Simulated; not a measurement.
Single-point calculation of Ti$_{3}$W$_{4}$

- system: Ti$_{3}$W$_{4}$ (slab, 7 atoms in the cell)
- method: DFT, PBE, plane waves, PAW, no spin polarisation

The structure derives from a Materials Project entry.

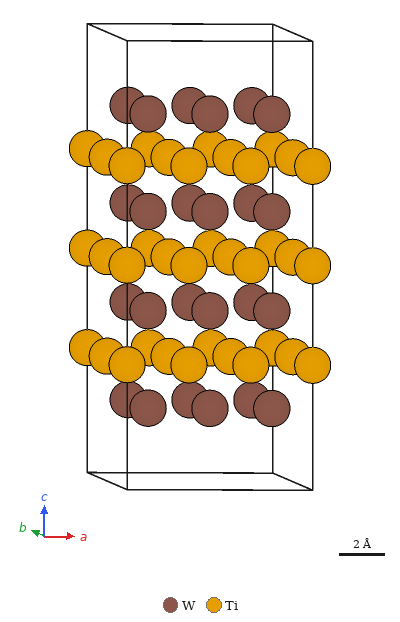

The input geometry (spheres-only view of the 3 × 2 repeat of the cell, with the vacuum cut short, seen slightly off an axis).

### The input
```yaml
crystal:
  lattice:
    - [2.771646362, 0.0, 0.0]
    - [-0.9480915901, 2.6044473296, 0.0]
    - [0.0, 0.0, 28.4451117148]
  atoms:
    - { symbol: W, position: [0.5, 0.5, 0.2657797086] }
    - { symbol: Ti, position: [0.0, 0.0, 0.3416091651] }
    - { symbol: W, position: [0.5, 0.5, 0.4210612597] }
    - { symbol: Ti, position: [0.0, 0.0, 0.5000000044] }
    - { symbol: W, position: [0.5, 0.5, 0.5789387445] }
    - { symbol: Ti, position: [0.0, 0.0, 0.6583908389] }
    - { symbol: W, position: [0.5, 0.5, 0.7342202787] }
basis:
  ecutwfc: "700 eV"
kpoints:
  mp_grid: { grid: [13, 13, 1] }
hamiltonian:
  xc: pbe
  pseudopotentials: { kind: paw, source: dft }
scf:
  occupations: { method: gaussian, width: 0.1 }
  lower_state_search: "off"
output:
  forces: true
  eigenvalues: true
efield:
  axis: 3
  dipole_correction: true
  ramp_width: 0.04
```

Hardware: 2 threads of Arm Neoverse V1, 24 GiB of memory available, shared host.

Run as:
```bash
dft run input.yaml --threads 2 --pin off --max-ram 5632MiB --backend cpu --events-out ev --progress --plain --runs-dir out
```

### The program's output
```
Warning: basis.ecutwfc = 700 eV is below the records' recommended 760 eV, and the density's cutoff is lower with it unless basis.ecutrho_ratio is high enough to keep the records' density cutoff: compare with a run at a higher cutoff
Engine: dft, aarch64-unknown-linux-gnu
Pseudopotentials: kind: paw
Pseudopotential: W, paw, valence charge 28, recommended cutoff 760 eV (normal), W.paw
Pseudopotential: Ti, paw, valence charge 12, recommended cutoff 740 eV (normal), Ti.paw
Functional definition: PBE
  parameter kappa = 0.804
  parameter beta = 0.06672455060314922
  exchange = pbe_x(kappa = kappa, mu = beta*pi^2/3)
  correlation = pbe_c(beta = beta)
Crystal: 7 atoms, lattice volume = 205.334 Å³
Basis set: ecut = 700 eV, 8521 PW (Γ), exchange–correlation on 48×48×500 points (8 copies of the dense FFT grid, shifted against one another)
Bands: 89, of which v1, the nominal top of the filled ones, is band 74 counted from 1 (73 counted from 0)
Symmetry: 4 space group operations
k-points: 49 of 169
Non-local potential: W, projectors of the file, l = 0: 3, l = 1: 3, l = 2: 2, l = 3: 3
Non-local potential: Ti, projectors of the file, l = 0: 2, l = 1: 2, l = 2: 2, l = 3: 1
PAW form: soft (Blöchl's): semilocal exchange-correlation on the pseudo side does not see the compensation charge
PAW one-centre angular grid: W, 590 points (default); XC on 64 Gauss nodes
PAW one-centre angular grid: Ti, 590 points (default); XC on 64 Gauss nodes
Initial density: superposition of atomic densities (neutral atoms: chi_scale 0, normalization atom)
Initial wavefunctions: pseudopotential atomic-orbital guess
Functional: x = pbe(κ = 0.804, μ = 0.2195149727645171), c = pbe(β = 0.06672455060314922)
SCF iter   1: F=—  HF=-79028.894305 eV  |F-HF|=—  |Δ(HF+E_count)|=         —  Δρ=9.59e-2  dr2=4.64e1  ethr=3.10e-3  p=0.000 e·Å  D=1.40e-13 V/Å  ΔV_dip=-0.00 eV  dr2_dipole=1.20e-7  V_vac-E_F(+/−)=7.45/7.45 eV  ⟨swp⟩=6.4  Hψ=15814  notcnv=0  defer=36
efield: sawtooth ramp at fractional position 0.9800 (placed from the atoms, in the widest stretch of the axis that holds none; the zero of the levels goes with the place), width 0.0400; the density the first Hamiltonian is built on has a dipole p = 0.000 e·Å; the dipole correction subtracts the counter field D = 1.40e-13 V/Å, which shifts the + side's vacuum level by -0.00 eV against the − side's; the planar-averaged density in the ramp window peaks in size at 2.6e-7 e/Å³
preconditioner: auto → LDOS  [metal: Δε(μ)=0.003 eV  Ē_g=25.498 eV  σ=0.100 eV  W_gap=0.02  n_scr=58 (ndim 8)  ℏωp=30.0 eV  f_vac=0.407  D(μ)=6.25/eV (n_scr^D=20)  β→1.0]
SCF iter   2: F=—  HF=-79022.325725 eV  |F-HF|=—  |Δ(HF+E_count)|=    6.57e0  Δρ=5.57e-2  dr2=1.31e1  ethr=3.10e-3  p=0.000 e·Å  D=3.18e-5 V/Å  ΔV_dip=-0.00 eV  dr2_dipole=2.93e-5  V_vac-E_F(+/−)=4.96/4.96 eV  ⟨swp⟩=4.9  Hψ=10622  notcnv=0  defer=350
SCF iter   3: F=—  HF=-79021.578188 eV  |F-HF|=—  |Δ(HF+E_count)|=   7.48e-1  Δρ=1.49e-2  dr2=7.18e-1  ethr=3.10e-3  p=0.000 e·Å  D=1.02e-5 V/Å  ΔV_dip=-0.00 eV  dr2_dipole=8.07e-7  V_vac-E_F(+/−)=5.16/5.16 eV  ⟨swp⟩=3.5  Hψ=8854  notcnv=0  defer=372
SCF iter   4: F=—  HF=-79021.484234 eV  |F-HF|=—  |Δ(HF+E_count)|=   9.40e-2  Δρ=3.00e-3  dr2=5.12e-2  ethr=4.85e-4  p=-0.000 e·Å  D=-4.18e-6 V/Å  ΔV_dip=0.00 eV  dr2_dipole=7.75e-9  V_vac-E_F(+/−)=5.10/5.10 eV  ⟨swp⟩=4.1  Hψ=8544  notcnv=0  defer=369
SCF iter   5: F=—  HF=-79021.481224 eV  |F-HF|=—  |Δ(HF+E_count)|=   3.01e-3  Δρ=1.70e-3  dr2=1.43e-2  ethr=3.46e-5  p=-0.000 e·Å  D=-2.23e-6 V/Å  ΔV_dip=0.00 eV  dr2_dipole=3.16e-9  V_vac-E_F(+/−)=4.99/4.99 eV  ⟨swp⟩=2.2  Hψ=6482  notcnv=0  defer=367
SCF iter   6: F=—  HF=-79021.480024 eV  |F-HF|=—  |Δ(HF+E_count)|=   1.20e-3  Δρ=5.43e-4  dr2=1.05e-3  ethr=9.69e-6  p=-0.000 e·Å  D=-1.34e-6 V/Å  ΔV_dip=0.00 eV  dr2_dipole=2.91e-10  V_vac-E_F(+/−)=4.99/4.99 eV  ⟨swp⟩=3.0  Hψ=8142  notcnv=0  defer=367
SCF iter   7: F=—  HF=-79021.479966 eV  |F-HF|=—  |Δ(HF+E_count)|=   5.86e-5  Δρ=1.54e-4  dr2=1.19e-4  ethr=7.09e-7  p=0.000 e·Å  D=3.65e-8 V/Å  ΔV_dip=-0.00 eV  dr2_dipole=3.41e-12  V_vac-E_F(+/−)=4.99/4.99 eV  ⟨swp⟩=2.6  Hψ=6496  notcnv=0  defer=367
SCF iter   8: F=—  HF=-79021.479959 eV  |F-HF|=—  |Δ(HF+E_count)|=   6.87e-6  Δρ=3.55e-5  dr2=3.04e-6  ethr=8.06e-8  p=-0.000 e·Å  D=-1.11e-7 V/Å  ΔV_dip=0.00 eV  dr2_dipole=2.90e-12  V_vac-E_F(+/−)=4.99/4.99 eV  ⟨swp⟩=2.3  Hψ=4916  notcnv=0  defer=367
SCF iter   9: F=—  HF=-79021.479824 eV  |F-HF|=—  |Δ(HF+E_count)|=   1.35e-4  Δρ=9.30e-6  dr2=2.65e-7  ethr=2.06e-9  p=-0.000 e·Å  D=-1.48e-8 V/Å  ΔV_dip=0.00 eV  dr2_dipole=8.02e-12  V_vac-E_F(+/−)=4.99/4.99 eV  ⟨swp⟩=2.8  Hψ=8172  notcnv=0  defer=367
SCF iter  10: F=-79021.479824 eV  HF=-79021.479824 eV  |F-HF|=2.69e-8  |Δ(HF+E_count)|=   4.31e-8  Δρ=2.74e-6  dr2=3.83e-8  ethr=6.76e-11  p=0.000 e·Å  D=3.69e-8 V/Å  ΔV_dip=-0.00 eV  dr2_dipole=4.20e-14  V_vac-E_F(+/−)=4.99/4.99 eV  ⟨swp⟩=15.2  Hψ=23768  notcnv=0
SCF 1 converged in 10 iterations: F = -79021.479824 eV  dr2 = 3.83e-8
  greatest PAW one-centre occupation: 0.998 electrons in one spin orbital (limit 2), on the W atom at site 0 (counted from 0), in its partial waves of l = 3
```

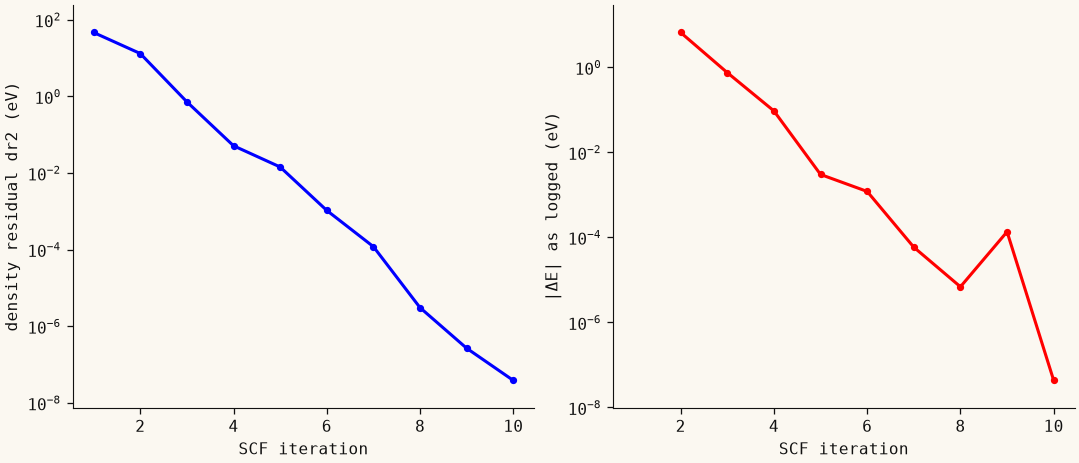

Convergence of the self-consistent field: density residual dr2 and size of the energy change against the SCF iteration. The residual falls at every step.

```
SCF converged after 10 iterations
Free energy (F): -79021.479824 eV
Harris-Foulkes:  -79021.479824 eV  (|F-HF|=2.69e-8)
Internal energy: -79021.440531 eV  (E = F + TS)
E sigma→0 (E₀):  -79021.460177 eV
Entropy (-TS):   -0.039293 eV (-5.613 meV/atom)
Fermi energy:    9.501766 eV
Dipole field:    D = 0.000000 V/Å  (p = 0.000000 e·Å, saw-weighted, corrected)
Work function:   Φ+ = 4.9937 eV   Φ− = 4.9937 eV
Levels:          The Fermi level and band energies are counted from a zero that moves with the ramp; work functions are not
--- Per-component energies (eV) ---
  E_band       = -2632.070254
  E_kinetic    = 4563.377845
  E_local      = -281958.118476  (includes V_loc(G=0)·N_el)
  E_nonlocal   = 7580.219897
  E_hartree    = 132577.331767
  E_xc         = -1634.896082
  E_vxc        = -1948.001566  (∫ρ·V_xc dr)
  E_paw        = -33006.183885  (= ΣΔE_a)
  E_vpaw       = 3975.872368  (= ΣTr[D̂ρ^β])
  E_aug_tail   = 0.000020  (compensation charges beyond the density's cutoff)
  E_efield     = 0.000000  (sawtooth field / dipole correction)
  E_vefield    = -0.000000  (∫n·V_field dr)
  E_ewald      = 92856.828382
  E_smearing   = -0.039293  (= −TS)
  E_closure    = 0.000000  (closes the sum)
  Σ components = -79021.479824   (vs F -79021.479824, Δ=0.00e0)
--- Forces (eV/Å), atoms counted from 1 ---
  atom   1  W      0.00000000     0.00000000    -0.00604186
  atom   2  Ti    -0.00000000    -0.00000000     0.00231807
  atom   3  W     -0.00000000     0.00000000     0.00316797
  atom   4  Ti     0.00000000    -0.00000000    -0.00000051
  atom   5  W      0.00000000     0.00000000    -0.00316819
  atom   6  Ti     0.00000000    -0.00000000    -0.00232018
  atom   7  W     -0.00000000     0.00000000     0.00604459
  max |Σ_I F_I| component: 1.11e-7 eV/Å
--- Band table (eV; the first three rows and the last of 49) ---
  k-point 0: bands = ["-64.0712", "-64.0712", "-63.8262", "-63.8261", "-46.7911", "-46.7625", "-46.7625", "-28.3599", "-28.3598", "-28.1103", "-28.0898", "-27.9158", "-27.9158", "-27.7126", "-27.7126", "-27.6955", "-27.6936", "-27.5118", "-27.5118", "-23.0115", "-22.9948", "-22.9571", "-22.8196", "-22.7583", "-22.7582", "-22.7313", "-22.6885", "-22.6885", "-18.3297", "-18.3297", "-18.3247", "-18.3247", "-18.3238", "-18.3237", "-18.3143", "-18.3143", "-18.3139", "-18.3139", "-18.3083", "-18.3083", "-18.2578", "-18.2578", "-18.0645", "-18.0645", "-18.0617", "-18.0615", "-18.0490", "-18.0490", "-18.0472", "-18.0469", "-18.0420", "-18.0420", "-18.0412", "-18.0409", "-18.0011", "-18.0007", "2.0630", "2.4536", "2.9723", "3.2293", "5.5185", "5.5410", "5.5809", "7.5951", "7.6376", "7.7690", "7.8885", "8.5669", "8.7180", "9.3414", "9.8293", "9.8352", "9.9715", "10.0152", "10.0483", "10.1104", "10.1790", "10.3113", "10.4673", "10.8636", "10.9737", "11.7342", "11.7829", "11.9149", "12.0931", "12.1282", "12.3023", "12.3264", "12.3775"]
  k-point 1: bands = ["-64.0679", "-64.0679", "-63.8228", "-63.8228", "-46.7862", "-46.7577", "-46.7577", "-28.3537", "-28.3537", "-28.1031", "-28.0843", "-27.9433", "-27.9433", "-27.7385", "-27.7385", "-27.7235", "-27.7225", "-27.5375", "-27.5374", "-23.0054", "-22.9910", "-22.9552", "-22.8392", "-22.7789", "-22.7787", "-22.7476", "-22.7040", "-22.7040", "-18.3292", "-18.3292", "-18.3251", "-18.3251", "-18.3237", "-18.3237", "-18.3141", "-18.3140", "-18.3133", "-18.3133", "-18.3080", "-18.3080", "-18.2594", "-18.2594", "-18.0633", "-18.0633", "-18.0616", "-18.0614", "-18.0484", "-18.0484", "-18.0478", "-18.0476", "-18.0427", "-18.0427", "-18.0408", "-18.0405", "-18.0024", "-18.0021", "2.2594", "2.6494", "3.1732", "3.4331", "5.6502", "5.6967", "5.7319", "7.6347", "7.6756", "7.8006", "7.9137", "8.5265", "8.6665", "9.2388", "9.6946", "9.7646", "9.8086", "9.8251", "10.0091", "10.0881", "10.1014", "10.2170", "10.5355", "10.5453", "11.1328", "11.6338", "11.6425", "11.9654", "12.0165", "12.2004", "12.2275", "12.2683", "12.3728"]
  k-point 2: bands = ["-64.0586", "-64.0586", "-63.8135", "-63.8134", "-46.7727", "-46.7442", "-46.7442", "-28.3367", "-28.3367", "-28.0835", "-28.0699", "-28.0444", "-28.0441", "-27.8297", "-27.8283", "-27.7830", "-27.7830", "-27.5793", "-27.5790", "-22.9892", "-22.9813", "-22.9500", "-22.9157", "-22.8603", "-22.8595", "-22.7695", "-22.7219", "-22.7219", "-18.3280", "-18.3280", "-18.3264", "-18.3264", "-18.3238", "-18.3238", "-18.3148", "-18.3148", "-18.3115", "-18.3115", "-18.3060", "-18.3060", "-18.2636", "-18.2636", "-18.0614", "-18.0613", "-18.0603", "-18.0603", "-18.0496", "-18.0494", "-18.0468", "-18.0468", "-18.0448", "-18.0447", "-18.0395", "-18.0393", "-18.0058", "-18.0056", "2.8128", "3.1929", "3.7205", "3.9817", "5.9796", "6.1249", "6.1353", "7.7139", "7.7543", "7.8743", "7.9685", "8.4164", "8.4585", "8.8266", "9.2021", "9.3202", "9.4573", "9.6993", "9.7315", "9.7840", "9.9641", "10.4357", "10.4494", "10.8951", "11.4015", "11.5890", "11.6131", "11.8768", "12.0171", "12.0876", "12.1922", "12.2441", "12.2555"]
  k-point 48: bands = ["-63.9715", "-63.9715", "-63.7258", "-63.7258", "-46.6505", "-46.6220", "-46.6220", "-28.6903", "-28.6903", "-28.4956", "-28.4940", "-28.3097", "-28.3097", "-28.1865", "-28.1865", "-28.0924", "-28.0900", "-27.9231", "-27.9134", "-23.4054", "-23.3627", "-23.3626", "-23.0873", "-23.0263", "-23.0261", "-22.8859", "-22.8804", "-22.8517", "-18.3339", "-18.3339", "-18.3326", "-18.3326", "-18.3252", "-18.3252", "-18.3108", "-18.3108", "-18.3065", "-18.3065", "-18.2931", "-18.2931", "-18.2778", "-18.2778", "-18.0648", "-18.0648", "-18.0648", "-18.0647", "-18.0632", "-18.0623", "-18.0325", "-18.0318", "-18.0304", "-18.0304", "-18.0303", "-18.0302", "-18.0279", "-18.0279", "5.0838", "5.2887", "5.5562", "5.6938", "5.9576", "6.2333", "6.4595", "6.6874", "6.8736", "6.8901", "7.4441", "8.1329", "8.5130", "8.8010", "9.2100", "9.7494", "9.8943", "10.7121", "11.1349", "11.1529", "11.4352", "11.7467", "11.8386", "11.8612", "12.3184", "12.8453", "12.9835", "13.7216", "13.7295", "13.7489", "13.7653", "13.7861", "14.0219"]
```

### Summary

| quantity | value |
| --- | --- |
| outcome | converged |
| electrons treated | 148 |
| free energy | −79021.4798 eV |
| Fermi energy | 9.502 eV |
| gap on the k-point mesh | none (metallic) |
| largest force (length of the vector) | 0.006 eV/Å |
| wall time | 2.2 min (CPU time 4.4 min) |
| peak memory | 1.5 GiB |

### Notes

Settings chosen away from the usual ones: hamiltonian.pseudopotentials set to {"kind": "paw", "source": "dft"}; basis.ecutwfc set to 700 eV (from 420); scf.lower_state_search set to off. These settings are looser than, or depart from, a standard set-up, so the numbers are not reference values for this system. Warnings of the run: the cutoff is below the recommended one. Spin–orbit coupling is left out, which matters for W.
